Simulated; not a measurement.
# Dielectric function and optical constants of AlFe

What colour and refractive index does AlFe have at this level of theory?

Calculated with an electronic-structure code; DFT, PBE, plane-wave PAW, default files, scalar-relativistic, independent-particle optical response without local fields.

## (1) Starting point

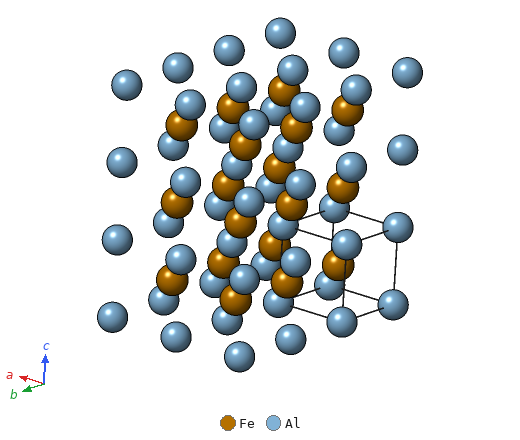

The cell as given, from a free direction (iron orange, aluminium light blue). 2×3×3 cells are drawn. Some periodic images of atoms are drawn too.

Coordinates:

```cif
data_structure
_symmetry_space_group_name_H-M 'Pm-3m'
_symmetry_Int_Tables_number 221
_cell_length_a 2.9100
_cell_length_b 2.9100
_cell_length_c 2.9100
_cell_angle_alpha 90.000
_cell_angle_beta 90.000
_cell_angle_gamma 90.000
_cell_volume 24.64
loop_
_atom_site_label
_atom_site_type_symbol
_atom_site_symmetry_multiplicity
_atom_site_Wyckoff_symbol
_atom_site_fract_x
_atom_site_fract_y
_atom_site_fract_z
_atom_site_occupancy
Fe1 Fe 1 b 0.50000 0.50000 0.50000 1
Al1 Al 1 a 0.00000 0.00000 0.00000 1
```

## (2) Ground state and bands

The self-consistent density comes first; it also tells whether there is a gap, which decides the occupations and the need for a Drude term.

This step: DFT, PBE, plane-wave PAW, default files, scalar-relativistic, ground state.

Contents of input.yaml:

```yaml
crystal:
  lattice:
    - [2.91, 0.0, 0.0]
    - [0.0, 2.91, 0.0]
    - [0.0, 0.0, 2.91]
  atoms:
    - { symbol: Fe, position: [0.5, 0.5, 0.5], spin: 3.0 }
    - { symbol: Al, position: [0.0, 0.0, 0.0] }
magnetization:
  spin_polarized: true
kpoints:
  mp_grid: { grid: [8, 8, 8] }
  band_path:
    path:
      - [[0.0, 0.0, 0.0], [0.0, 0.5, 0.0], [0.5, 0.5, 0.0], [0.0, 0.0, 0.0], [0.5, 0.5, 0.5], [0.0, 0.5, 0.0]]
      - [[0.5, 0.5, 0.0], [0.5, 0.5, 0.5]]
    npoints: 10
scf:
  occupations: { method: fermi_dirac, width: 0.05 }
  n_extra_bands: 8
hamiltonian:
  xc: pbe
  pseudopotentials: { kind: paw }
output:
  forces: true
  stress: true
  populations: true
  write_bands: true
  write_density: true
  write_potential: true
  elf: true
  volumetric_format: npy
```

Launch:

```
dft run input.yaml --threads 4 --pin off --max-ram 8192MiB --backend cpu --events-out ev --progress --plain --runs-dir out
```

Numbers of over 12 decimals in the logs are rounded to 6 here.

What it wrote:

```text
scf.n_extra_bands = 8 over 10 filled bands (N_el = 19.0): the run solves 18 bands
Engine: dft, x86_64-unknown-linux-gnu
Pseudopotentials: kind: paw
Pseudopotential: Fe, paw, valence charge 16, recommended cutoff 420 eV (normal), Fe.paw
Pseudopotential: Al, paw, valence charge 3, recommended cutoff 420 eV (normal), Al.paw
Functional definition: PBE
  parameter kappa = 0.804
  parameter beta = 0.066725
  exchange = pbe_x(kappa = kappa, mu = beta*pi^2/3)
  correlation = pbe_c(beta = beta)
Crystal: 2 atoms, lattice volume = 24.642 Å³
Basis set: ecut = 420 eV, 461 PW (Γ), exchange–correlation on 40×40×40 points (8 copies of the dense FFT grid, shifted against one another)
Bands: 18, of which v1, the nominal top of the filled ones, is band 10 counted from 1 (9 counted from 0)
Symmetry: 48 space group operations
Space group: Pm-3m (ITA 221), of the structure as read, at distance tolerance 2.9e-5 Å
Magnetic group: BNS 221.92 (UNI 1594), of the structure as read, at distance tolerance 2.9e-5 Å
k-points: 35 of 512
Non-local potential: Fe, projectors of the file, l = 0: 3, l = 1: 2, l = 2: 3, l = 3: 1
Non-local potential: Al, projectors of the file, l = 0: 2, l = 1: 2, l = 2: 1
PAW form: soft (Blöchl's): semilocal exchange-correlation on the pseudo side does not see the compensation charge
PAW one-centre angular grid: Fe, 590 points (default); XC on 64 Gauss nodes
PAW one-centre angular grid: Al, 110 points (default); XC on 64 Gauss nodes
Initial density: superposition of atomic densities (chi_scale 0.1, normalization cell)
Starting moments: Σ|m| = 3 μB on 1 of 2 sites
Initial wavefunctions: pseudopotential atomic-orbital guess
Functional: x = pbe(κ = 0.804, μ = 0.219515), c = pbe(β = 0.066725)
SCF iter   1: F=—  HF=-5018.911220 eV  |F-HF|=—  |Δ(HF+E_count)|=         —  Δρ=1.97e-1 (↑1.97e-1 ↓1.04e-1)  dr2=1.78e0  dr2_m=4.93e0  M=0.902 μB ∫|m|=1.064 μB  β_m=0.30  ethr=3.10e-3  ⟨swp⟩=4.4  Hψ=5513  notcnv=0  defer=7
Mixer restart at iter 1: flushing history
preconditioner: auto → none  [metal: Δε(μ)=0.028 eV  Ē_g=11.927 eV  σ=0.050 eV  W_gap=0.14  n_scr=6 (ndim 8)  ℏωp=24.8 eV  f_vac=0.000  D(μ)=3.20/eV (n_scr^D=56)  sad-step TF]
SCF iter   2: F=—  HF=-5017.916114 eV  |F-HF|=—  |Δ(HF+E_count)|=   9.95e-1  Δρ=1.02e-1 (↑1.02e-1 ↓9.77e-2)  dr2=1.67e-1  dr2_m=2.20e0  M=0.937 μB ∫|m|=1.107 μB  β_m=0.51  ethr=3.10e-3  ⟨swp⟩=2.9  Hψ=2682  notcnv=0  defer=152
SCF iter   3: F=—  HF=-5019.234197 eV  |F-HF|=—  |Δ(HF+E_count)|=    1.32e0  Δρ=1.04e-1 (↑1.04e-1 ↓2.05e-2)  dr2=2.57e0  dr2_m=4.63e-1  M=0.788 μB ∫|m|=0.931 μB  β_m=0.42  ethr=8.81e-4  ⟨swp⟩=3.3  Hψ=2893  notcnv=0  defer=155
SCF iter   4: F=—  HF=-5018.558112 eV  |F-HF|=—  |Δ(HF+E_count)|=   6.76e-1  Δρ=1.41e-2 (↑3.47e-3 ↓1.41e-2)  dr2=2.50e-2  dr2_m=1.66e-2  M=0.754 μB ∫|m|=0.899 μB  β_m=0.71  ethr=8.81e-4  ⟨swp⟩=2.9  Hψ=3145  notcnv=0  defer=156
SCF iter   5: F=—  HF=-5018.610127 eV  |F-HF|=—  |Δ(HF+E_count)|=   5.20e-2  Δρ=7.72e-3 (↑7.72e-3 ↓5.48e-3)  dr2=3.29e-2  dr2_m=6.19e-4  M=0.753 μB ∫|m|=0.881 μB  β_m=0.86  ethr=1.32e-4  ⟨swp⟩=2.4  Hψ=2306  notcnv=0  defer=156
SCF iter   6: F=—  HF=-5018.610770 eV  |F-HF|=—  |Δ(HF+E_count)|=   6.43e-4  Δρ=9.65e-4 (↑9.03e-4 ↓9.65e-4)  dr2=8.95e-6  dr2_m=1.94e-4  M=0.753 μB ∫|m|=0.873 μB  β_m=0.80  ethr=1.32e-4  ⟨swp⟩=2.2  Hψ=1918  notcnv=0  defer=156
SCF iter   7: F=—  HF=-5018.610764 eV  |F-HF|=—  |Δ(HF+E_count)|=   6.17e-6  Δρ=3.17e-4 (↑3.17e-4 ↓2.28e-4)  dr2=4.96e-5  dr2_m=8.64e-7  M=0.753 μB ∫|m|=0.873 μB  β_m=0.86  ethr=4.71e-8  ⟨swp⟩=2.1  Hψ=2106  notcnv=0  defer=156
SCF iter   8: F=—  HF=-5018.610778 eV  |F-HF|=—  |Δ(HF+E_count)|=   1.40e-5  Δρ=4.01e-5 (↑2.53e-5 ↓4.01e-5)  dr2=3.09e-8  dr2_m=2.38e-7  M=0.753 μB ∫|m|=0.873 μB  β_m=0.93  ethr=4.71e-8  ⟨swp⟩=2.0  Hψ=1855  notcnv=0  defer=156
SCF iter   9: F=—  HF=-5018.610778 eV  |F-HF|=—  |Δ(HF+E_count)|=   7.29e-8  Δρ=7.78e-6 (↑7.78e-6 ↓6.49e-6)  dr2=5.11e-8  dr2_m=1.43e-10  M=0.753 μB ∫|m|=0.872 μB  β_m=0.96  ethr=1.63e-10  ⟨swp⟩=2.0  Hψ=1940  notcnv=0  defer=156
SCF iter  10: F=-5018.610778 eV  HF=-5018.610778 eV  |F-HF|=2.36e-9  |Δ(HF+E_count)|=   3.63e-9  Δρ=3.15e-6 (↑6.68e-7 ↓3.15e-6)  dr2=2.63e-9  dr2_m=5.97e-10  M=0.753 μB ∫|m|=0.873 μB  ethr=1.63e-10  ⟨swp⟩=9.3  Hψ=6700  notcnv=0
SCF 1 converged in 10 iterations: F = -5018.610778 eV  dr2 = 2.63e-9
  greatest PAW one-centre occupation: 1.001 electrons in one spin orbital (limit 2), on the Fe atom at site 0 (counted from 0), in its partial waves of l = 1
NSCF: frozen V_eff on 62 k-points
SCF converged after 10 iterations
Magnetization: 0.7527 μB (9.8763 up, 9.1237 down)
Absolute magnetization: 0.8725 μB (∫|ρ↑−ρ↓|, with the PAW one-centre terms)
Spin contamination: 0.0098 ħ² per cell (⟨S²⟩ above its minimum at these occupations)
Per-site moments (μB) at R_I (Å): [(0.793153, 1.039555), (-0.032948, 1.039555)]
Free energy (F): -5018.610778 eV
Harris-Foulkes:  -5018.610778 eV  (|F-HF|=2.36e-9)
Internal energy: -5018.591065 eV  (E = F + TS)
E sigma→0 (E₀):  -5018.600921 eV
Entropy (-TS):   -0.019713 eV (-9.857 meV/atom)
Fermi energy:    13.522611 eV
--- Per-component energies (eV) ---
  E_band       = -258.001585
  E_kinetic    = 380.006939
  E_local      = -2784.404782  (includes V_loc(G=0)·N_el)
  E_nonlocal   = 226.782092
  E_hartree    = 1202.660356
  E_xc         = -159.276433
  E_vxc        = -182.948214  (∫ρ·V_xc dr)
  E_paw        = -1833.598918  (= ΣΔE_a)
  E_vpaw       = -302.755569  (= ΣTr[D̂ρ^β])
  E_aug_tail   = 0.000783  (compensation charges beyond the density's cutoff)
  E_ewald      = -2050.761102
  E_smearing   = -0.019713  (= −TS)
  E_closure    = -0.000000  (closes the sum)
  Σ components = -5018.610778   (vs F -5018.610778, Δ=0.00e0)
--- Forces (eV/Å), atoms counted from 1 ---
  atom   1  Fe     0.00000000     0.00000000     0.00000000
  atom   2  Al    -0.00000000    -0.00000000    -0.00000000
  max |Σ_I F_I| component: 9.18e-29 eV/Å
--- Stress (GPa, compression-positive) ---
       -5.804425       0.000000       0.000000
        0.000000      -5.804425       0.000000
        0.000000       0.000000      -5.804425
  P = ⅓ Tr σ = -5.8044 GPa (-58.044 kbar)
--- Band table (eV; the first three rows and the last of 70) ---
  k-point 0 ↑: bands = [... 6 lower, 11.0418, 13.0707, 13.0707, 13.0707, 19.5826, 19.5826, 19.5826, 22.5638, ... 4 higher]
  k-point 1 ↑: bands = [... 6 lower, 11.1213, 12.9138, 12.9138, 13.0873, 17.6988, 19.9850, 19.9850, 22.5016, ... 4 higher]
  k-point 2 ↑: bands = [... 6 lower, 11.3218, 12.5761, 12.5761, 13.1278, 15.4837, 21.0667, 21.0667, 22.3303, ... 4 higher]
  k-point 34 ↓: bands = [... 6 lower, 10.3898, 14.5267, 14.5267, 16.4192, 16.4192, 16.4192, 17.2872, 19.5805, ... 4 higher]
--- Löwdin populations: 2 sites ---
  site symbol       q [e]    m [muB]
     0     Fe     15.6739     0.8288
     1     Al      3.1691    -0.0791
  spilling = 0.008266 (of n_electrons = 19.000000)
```

It took 3.8 s on 4 threads of Intel Xeon at 2.50GHz (Skylake/Cascade Lake), shared host; peak memory 0.34 GiB.

Read-outs, printed or worked out from the files:

```
free energy            : -5018.6108 eV
Fermi energy           : 13.52 eV
magnetization          : 0.7527 μB
absolute magnetization : 0.8725 μB
site moments           : 0.7932, -0.03295 μB
electrons              : 19
symmetry operations    : 48
pressure               : -5.804 GPa
volume                 : 24.64 Å³
gap on the path        : 0 eV
```

There are states at the Fermi level within the smearing, so the occupations stay smeared and the carriers get a Drude term. The cell is left with a pressure of -5.8 GPa, as it stands unrelaxed at this level.

Both spins together. The electronic bands at the labelled points (eV, zero at the Fermi level; # counts the bands kept):

```csv
point,#8,#9,#10,#11,#12,#13,#14,#15
Γ,-0.45,-0.45,0.42,0.42,0.42,6.06,6.06,6.06
X,-1.35,-0.60,-0.60,-0.34,0.55,0.74,1.34,8.38
M,-2.15,-1.13,-1.13,-0.33,-0.33,0.32,0.96,2.98
Γ,-0.45,-0.45,0.42,0.42,0.42,6.06,6.06,6.06
R,0.36,1.00,1.00,2.82,2.82,2.82,2.90,2.90
X,-1.35,-0.60,-0.60,-0.34,0.55,0.74,1.34,8.38
jump to M,-2.15,-1.13,-1.13,-0.33,-0.33,0.32,0.96,2.98
R,0.36,1.00,1.00,2.82,2.82,2.82,2.90,2.90
```

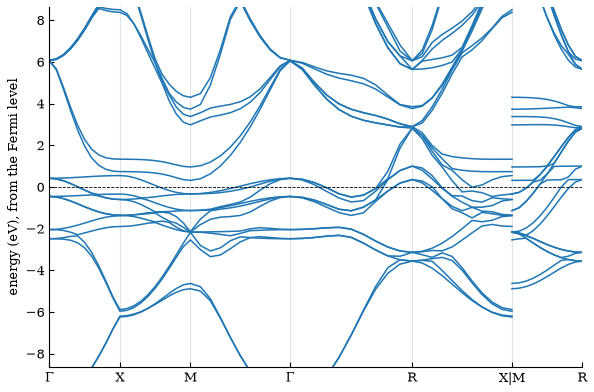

Electronic bands along the path.

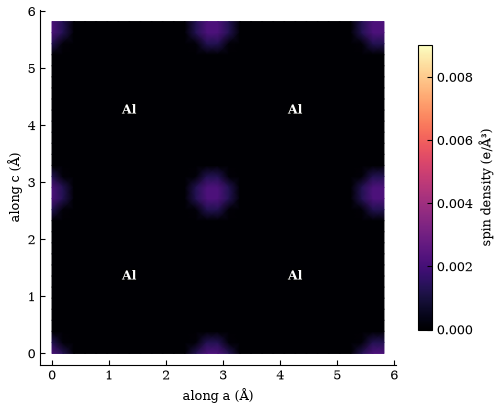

Spin density in the ac plane at fractional y = 0.000, with atoms of Al within 0.2 Å of it. The map starts off the cell's origin, so that atoms lie inside it.

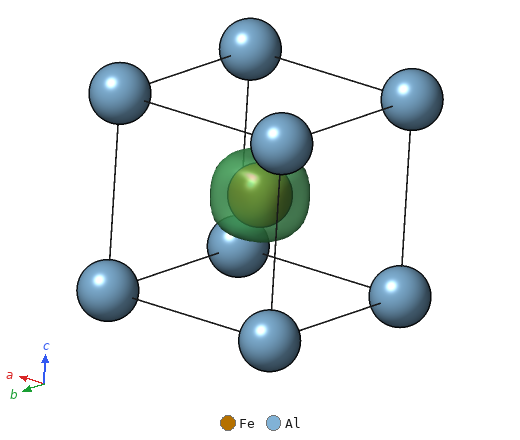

Surface of spin density = 0.15 e/Å³, which holds about 70 % of the integral of its size.

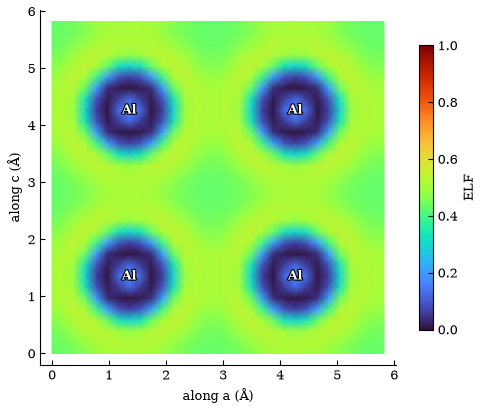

ELF in the ac plane at fractional y = 0.000, with atoms of Al within 0.2 Å of it. It is the smooth field of the valence electrons, not physical close to the nuclei. The map starts off the cell's origin, so that atoms lie inside it.

## (3) Spectrum

The spectrum is a sum over vertical transitions between filled and empty bands at the fixed density, so many empty bands are needed.

This step: DFT, PBE, plane-wave PAW, default files, scalar-relativistic, independent-particle optical response without local fields.

input.yaml, the sections that differ from step 2:

```yaml
kpoints:
  mp_grid: { grid: [10, 10, 10] }
scf:
  occupations: { method: fermi_dirac, width: 0.05 }
output:
  optics:
    e_range: [0, 20]
    de: 0.05
    sigma: 0.1
    drude_damping: 0.1
    nscf_kmesh: { grid: [12, 12, 12] }
    bands: { spectra_wanted_up_to: 20 }
# crystal, magnetization, hamiltonian: as in step 2
```

What it wrote:

```text
[...]
Crystal: 2 atoms, lattice volume = 24.642 Å³
Basis set: ecut = 420 eV, 461 PW (Γ)
Bands: 15, of which v1, the nominal top of the filled ones, is band 10 counted from 1 (9 counted from 0)
Symmetry: 48 space group operations
[...]
k-points: 56 of 1000
[...]
Starting moments: Σ|m| = 3 μB on 1 of 2 sites
[...]
SCF iter   1: F=—  HF=-5018.809031 eV  |F-HF|=—  |Δ(HF+E_count)|=         —  Δρ=1.90e-1 (↑1.90e-1 ↓1.04e-1)  dr2=1.54e0  dr2_m=4.74e0  M=0.922 μB ∫|m|=1.095 μB  β_m=0.30  ethr=3.10e-3  ⟨swp⟩=4.2  Hψ=7656  notcnv=0
[...]
SCF iter  13: F=-5018.615277 eV  HF=-5018.615277 eV  |F-HF|=5.46e-12  |Δ(HF+E_count)|=  9.09e-13  Δρ=1.03e-7 (↑6.93e-8 ↓1.03e-7)  dr2=6.64e-12  dr2_m=6.61e-14  M=0.768 μB ∫|m|=0.892 μB  ethr=1.00e-12  ⟨swp⟩=3.4  Hψ=4718  notcnv=0
SCF 1 converged in 13 iterations: F = -5018.615277 eV  dr2 = 6.64e-12
[...]
NSCF: frozen V_eff on 84 k-points
output.optics: what the bands over the 27 summed would add to eps1, eps2 and the energy-loss function is held between a lower and an upper bound (8 Lanczos steps). eps1, eps2 and their loss function (loss_summed_bands) are given on every row as the summed bands alone make them. Along an axis, on a row where the two bounds hold the loss function to about 1 % of the greater of itself and 0.5 % of |1/eps|, its cell (loss_completed) is given, with the completed eps1 and eps2 that it is formed of (a cell that is left empty reads nan in the table and null in the record). The two bounds hold it so along every axis on all 400 rows up to 20.000 eV. [rest of the remark cut]
SCF converged after 13 iterations
Magnetization: 0.7676 μB (9.8838 up, 9.1162 down)
Absolute magnetization: 0.8917 μB (∫|ρ↑−ρ↓|, with the PAW one-centre terms)
[...]
Per-site moments (μB) at R_I (Å): [(0.811367, 1.039555), (-0.033589, 1.039555)]
Free energy (F): -5018.615277 eV
[...]
Internal energy: -5018.596871 eV  (E = F + TS)
E sigma→0 (E₀):  -5018.606074 eV
Entropy (-TS):   -0.018406 eV (-9.203 meV/atom)
Fermi energy:    13.524649 eV
[...]
--- Band table (eV; the first three rows and the last of 112) ---
  k-point 0 ↑: bands = [... 6 lower, 11.0376, 13.0579, 13.0579, 13.0579, 19.5826, 19.5826, 19.5826, 22.5625, ... 1 higher]
  k-point 1 ↑: bands = [... 6 lower, 11.0892, 12.9545, 12.9545, 13.0687, 18.2045, 19.8430, 19.8430, 22.5226, ... 1 higher]
  k-point 2 ↑: bands = [... 6 lower, 11.2282, 12.7055, 12.7055, 13.0972, 16.2583, 20.5663, 20.5663, 22.4084, ... 1 higher]
  k-point 55 ↓: bands = [... 6 lower, 10.3940, 14.5321, 14.5321, 16.4176, 16.4176, 16.4176, 17.2857, 19.5856, ... 1 higher]
```

Elapsed: 60 s, on 4 threads; peak memory 1.1 GiB.

Read-outs, printed or worked out from the files:

- magnetization: 0.7676 μB
- absolute magnetization: 0.8917 μB
- site moments: 0.8114, -0.03359 μB
- main peak of the optical conductivity above 1 eV, first axis: 6.174 eV
- Drude plasma energy, first axis: 5.383 eV
- bands summed: 27
- spectra valid up to: 25.92 eV
- program's estimate of the k-sum error in Im epsilon: 0.07 %
- electrons in the f-sum: 9.317

[end of part 1 of 2]

[Logs are printed without paths, hosts, clocks, repeated set-up lines and the standing remarks that a program may print on its own settings, such as how far it seeks lower states.]

[Hosts, paths, dates, database ids (printed as entryN), source tags and the programs' standing remarks are cut or masked in the printed files.]
